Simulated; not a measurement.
Geometry relaxation, with input and output: LaBi (part 1 of 2)

- system: LaBi (slab, 4 atoms in the cell)
- method: DFT PBE, scalar-relativistic, plane waves, PAW, no spin polarisation

The structure derives from an entry of the Crystallography Open Database.

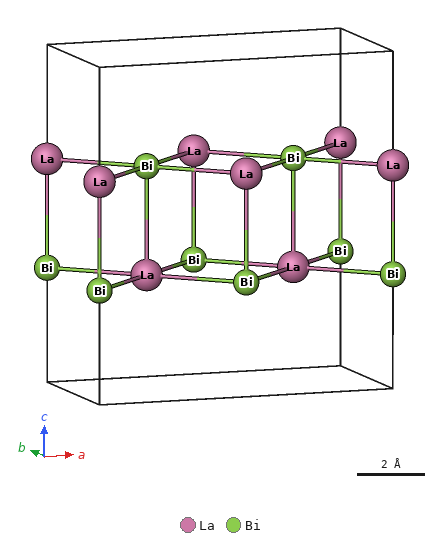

Fig. 1: The structure as given in the input (ball-and-stick view of the 2 × 1 repeat of the cell, with the vacuum cut short, seen slightly off an axis). Near neighbours in the crystal (not all of them lie inside the picture): La has 5 Bi at 3.33 Å; Bi has 5 La at 3.33 Å.

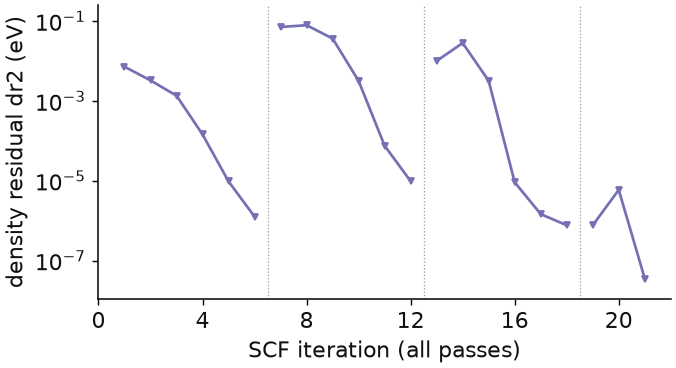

Fig. 2: Convergence of the self-consistent field: density residual dr2 against the SCF iteration. The dotted lines part the SCF passes of the relaxation: geometry steps, rejected trials and re-solves on a re-selected basis. The passes take 6, 6, 6 and 3 iterations.

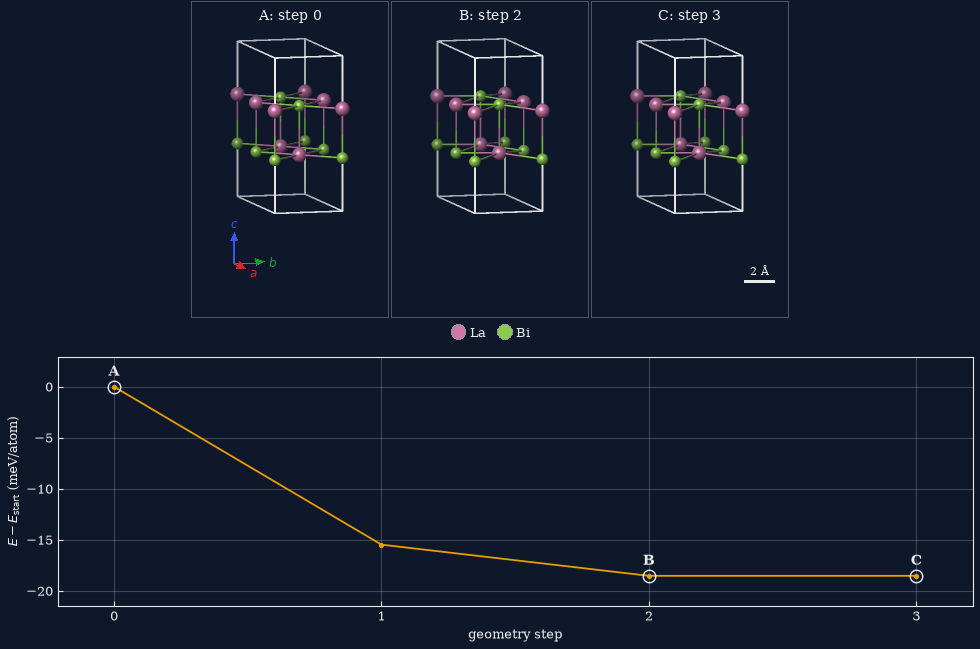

Fig. 3: Frames of the relaxation (ball-and-stick view of the 2 × 1 repeat of the cell, with the vacuum cut short, seen slightly off an axis) above the curves, on which the letters mark them (the first geometry is step 0 here and step 1 in the log).

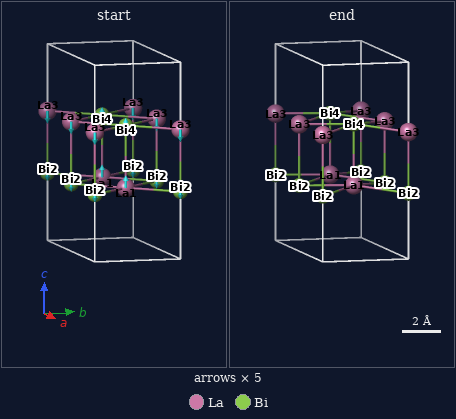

Fig. 4: Before (left) and after (right) the relaxation, at one scale (ball-and-stick view of the 2 × 1 repeat of the cell, with the vacuum cut short, seen slightly off an axis). The teal arrows give the displacements, magnified 5 times. The largest moves, 0.14 Å, are those of La1 and La3. Largest moves by element: La 0.14 Å, Bi 0.08 Å. The cell stays as it was. Among the contacts that change: Bi2–La3 3.330 → 3.278 Å, La1–Bi2 3.330 → 3.338 Å. Among the angles that change: La3–Bi4–La3 180.0° → 172.4°, Bi4–La3–Bi4 180.0° → 172.4°, Bi2–La3–Bi4 90.0° → 93.8°. After 3 geometry steps the energy has fallen by 18.5 meV per atom. Largest force component: 0.47 eV/Å at the start, 0.016 eV/Å at the end. (Atoms are counted from 1 in the order of the input.)

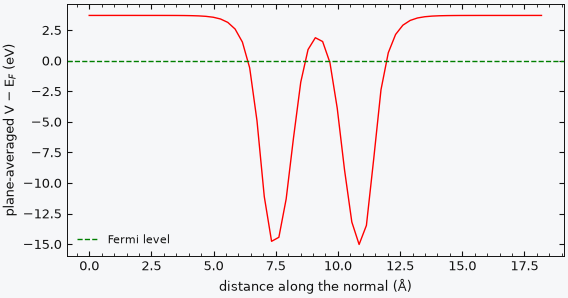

Fig. 5: Plane average of the electrostatic potential energy of an electron across the cell, from the Fermi level. The vacuum level lies 3.70 eV above the Fermi level.

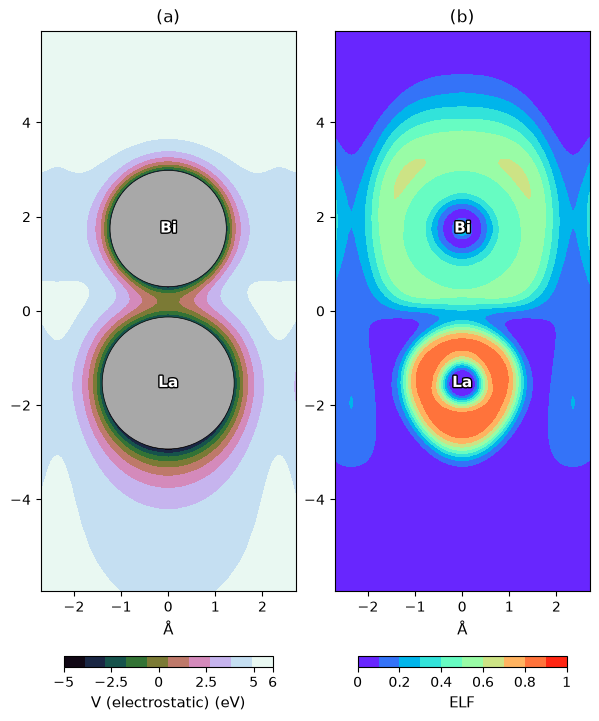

Fig. 6: (a) electrostatic potential energy of an electron; (b) electron localisation function on the (100) plane of the calculation cell, a cut from vacuum to vacuum. Grey discs, where drawn, cover atomic cores. La–Bi (3.28 Å): the ELF peaks at about 0.50 in the valence shell of Bi, 1.4 Å from its nucleus, and drops to about 0.25 between the two atoms; no localised pair between them. The strong features right at La lie inside the PAW spheres (semicore, d or f shells) and say nothing about bonding. Core electrons are frozen (PAW), so the fields are smoothed inside the atomic spheres.

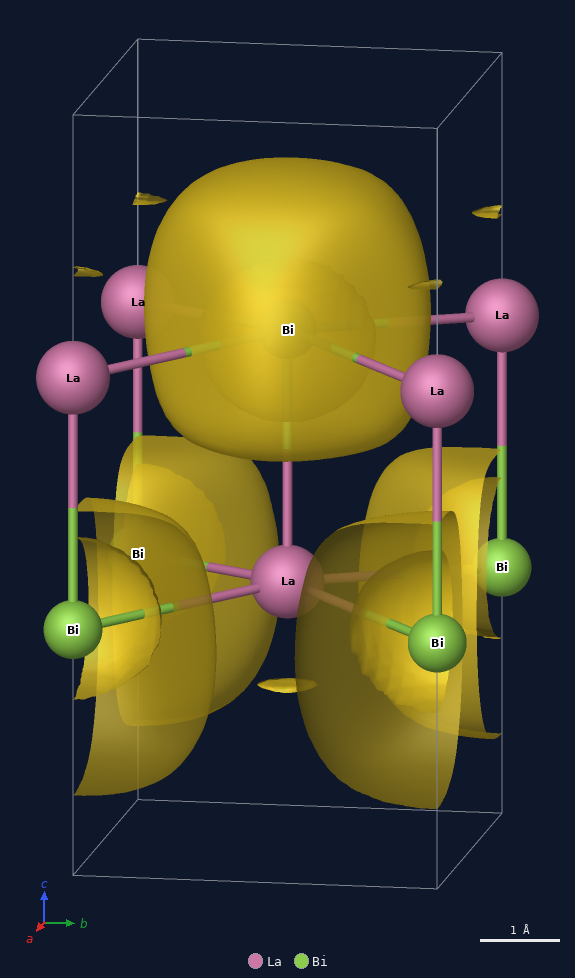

Fig. 7: Isosurface of the ELF at 0.45 (yellow), seen slightly off an axis. Core shells and regions of very low density are left out. Sticks mark near contacts. Counts are for one cell; the picture repeats the cell along the surface. Along the contacts the grid gives the following. La–Bi (3.28 Å): the ELF peaks at about 0.50 in the valence shell of Bi, 1.4 Å from its nucleus, and drops to about 0.25 between the two atoms; no shared electron pair. La–Bi (3.34 Å): the ELF peaks at about 0.50 in the valence shell of Bi, 1.4 Å from its nucleus, and drops to about 0.25 between the two atoms; no localised pair between them.

The input and output of the run follow.

## Input
```yaml
crystal:
  lattice:
    - [4.7098372728, 0.0, 0.0]
    - [0.0, 4.7098372728, 0.0]
    - [0.0, 0.0, 18.3303578739]
  atoms:
    - { symbol: La, position: [0.5, 0.5, 0.4091573144] }
    - { symbol: Bi, position: [0.0, 0.0, 0.4091573144] }
    - { symbol: La, position: [0.0, 0.0, 0.5908426856] }
    - { symbol: Bi, position: [0.5, 0.5, 0.5908426856] }
basis:
  ecutwfc: 420
kpoints:
  mp_grid: { grid: [8, 8, 1] }
hamiltonian:
  xc: pbe
scf:
  occupations: { method: gaussian, width: 0.1 }
output:
  forces: true
  eigenvalues: true
  write_density: true
  write_potential: true
  elf: true
  volumetric_format: npy
relax:
  adjacent_minimum: "off"
  f_tol: 0.02
  max_steps: 60
efield:
  axis: 3
  dipole_correction: true
```

Launch command:
```bash
dft run input.yaml --threads 1 --pin off --max-ram 2560MiB --backend cpu --events-out ev --progress --plain --runs-dir out
```

## Output
```
Engine: dft, aarch64-unknown-linux-gnu
Pseudopotentials: kind: paw
Pseudopotential: La, paw, valence charge 11, recommended cutoff 420 eV (normal), La.paw
Pseudopotential: Bi, paw, valence charge 15, recommended cutoff 420 eV (normal), Bi.paw
Functional definition: PBE
  parameter kappa = 0.804
  parameter beta = 0.06672455060314922
  exchange = pbe_x(kappa = kappa, mu = beta*pi^2/3)
  correlation = pbe_c(beta = beta)
Crystal: 4 atoms, lattice volume = 406.614 Å³
Basis set: ecut = 420 eV, 7965 PW (Γ), exchange–correlation on 64×64×250 points (8 copies of the dense FFT grid, shifted against one another)
Bands: 32, of which v1, the nominal top of the filled ones, is band 26 counted from 1 (25 counted from 0)
Symmetry: 8 space group operations
k-points: 15 of 64
Non-local potential: La, projectors of the file, l = 0: 3, l = 1: 2, l = 2: 2, l = 3: 3
Non-local potential: Bi, projectors of the file, l = 0: 2, l = 1: 2, l = 2: 2, l = 3: 2
PAW form: soft (Blöchl's): semilocal exchange-correlation on the pseudo side does not see the compensation charge
PAW one-centre angular grid: La, 590 points (default); XC on 64 Gauss nodes
PAW one-centre angular grid: Bi, 590 points (default); XC on 64 Gauss nodes
Initial density: superposition of atomic densities (neutral atoms: chi_scale 0, normalization atom), corrected by the library's trained network
Initial wavefunctions: pseudopotential atomic-orbital guess
Functional: x = pbe(κ = 0.804, μ = 0.2195149727645171), c = pbe(β = 0.06672455060314922)
SCF iter   1: F=—  HF=-37296.241889 eV  |F-HF|=—  |Δ(HF+E_count)|=         —  Δρ=1.23e-3  dr2=7.25e-3  ethr=1.77e-3  p=0.000 e·Å  D=3.32e-14 V/Å  ΔV_dip=-0.00 eV  dr2_dipole=1.55e-6  V_vac-E_F(+/−)=3.35/3.35 eV  ⟨swp⟩=7.6  Hψ=2228  notcnv=0
efield: sawtooth ramp at fractional position 0.9500 (placed from the atoms, in the widest stretch of the axis that holds none; the zero of the levels goes with the place), width 0.1000; the density the first Hamiltonian is built on has a dipole p = 0.000 e·Å; the dipole correction subtracts the counter field D = 3.32e-14 V/Å, which shifts the + side's vacuum level by -0.00 eV against the − side's; the planar-averaged density in the ramp window peaks in size at 5.5e-5 e/Å³
preconditioner: auto → LDOS  [insulator: Δε(μ)=0.394 eV  Ē_g=4.727 eV  σ=0.100 eV  W_gap=0.56  n_scr=58 (ndim 8)  ℏωp=7.4 eV  f_vac=0.565  D(μ)=0.44/eV (n_scr^D=2)  ε∞_Penn≈3.4  β→1.0]
SCF iter   2: F=—  HF=-37296.248011 eV  |F-HF|=—  |Δ(HF+E_count)|=   6.12e-3  Δρ=6.36e-4  dr2=3.29e-3  ethr=1.39e-5  p=-0.001 e·Å  D=-5.46e-4 V/Å  ΔV_dip=0.01 eV  dr2_dipole=2.46e-5  V_vac-E_F(+/−)=3.27/3.26 eV  ⟨swp⟩=4.1  Hψ=1193  notcnv=0  defer=15
SCF iter   3: F=—  HF=-37296.247317 eV  |F-HF|=—  |Δ(HF+E_count)|=   6.94e-4  Δρ=2.35e-4  dr2=1.36e-3  ethr=6.32e-6  p=0.001 e·Å  D=5.81e-4 V/Å  ΔV_dip=-0.01 eV  dr2_dipole=4.11e-5  V_vac-E_F(+/−)=3.32/3.33 eV  ⟨swp⟩=2.9  Hψ=1029  notcnv=0  defer=15
SCF iter   4: F=—  HF=-37296.247104 eV  |F-HF|=—  |Δ(HF+E_count)|=   2.12e-4  Δρ=9.62e-5  dr2=1.46e-4  ethr=2.61e-6  p=-0.001 e·Å  D=-2.56e-4 V/Å  ΔV_dip=0.00 eV  dr2_dipole=6.54e-6  V_vac-E_F(+/−)=3.31/3.30 eV  ⟨swp⟩=2.0  Hψ=808  notcnv=0  defer=15
iter 5 did not close the SCF: its close was put off for the readings that it lacked (scf_convergence_deferred on its scf_iter line)
SCF iter   5: F=-37296.247077 eV  HF=-37296.247084 eV  |F-HF|=6.87e-6  |Δ(HF+E_count)|=   2.09e-5  Δρ=3.09e-5  dr2=9.68e-6  ethr=2.80e-7  p=0.000 e·Å  D=7.85e-6 V/Å  ΔV_dip=-0.00 eV  dr2_dipole=2.82e-11  V_vac-E_F(+/−)=3.31/3.31 eV  ⟨swp⟩=2.3  Hψ=761  notcnv=0  defer=15
SCF iter   6: F=-37296.247081 eV  HF=-37296.247082 eV  |F-HF|=1.58e-6  |Δ(HF+E_count)|=   1.20e-6  Δρ=7.95e-6  dr2=1.27e-6  ethr=1.86e-8  p=-0.000 e·Å  D=-6.84e-5 V/Å  ΔV_dip=0.00 eV  dr2_dipole=5.76e-7  V_vac-E_F(+/−)=3.31/3.31 eV  ⟨swp⟩=26.1  Hψ=5765  notcnv=0
SCF 1 converged in 6 iterations: F = -37296.247081 eV  dr2 = 1.27e-6
  greatest PAW one-centre occupation: 0.986 electrons in one spin orbital (limit 2), on the Bi atom at site 1 (counted from 0), in its partial waves of l = 2
relax step   1: F+E_penalty+E_count = -37296.24708079 eV  Δ(F+E_penalty+E_count) = +0.000e0 eV  max|allowed force component| = 4.673e-1 eV/Å  Δτ_max = 0.0000 Å  (6 SCF iters, dr2 threshold 1.00e-5 eV, accepted)
Initial density: handed on by an earlier stage of this run
Initial wavefunctions: those handed on with the density
iter 1 solved again at ethr=1.32e-4 eV; its pass at ethr=3.10e-3 eV (dr2=6.85e-2 eV) is discarded
```

Time and hardware: the PBE relaxation behind this (4 atoms in its input) took 81 s (wall time) on one thread of Arm Neoverse V2, with a peak memory of 0.56 GiB. The host was shared, so the time is rough. The program was a development build.
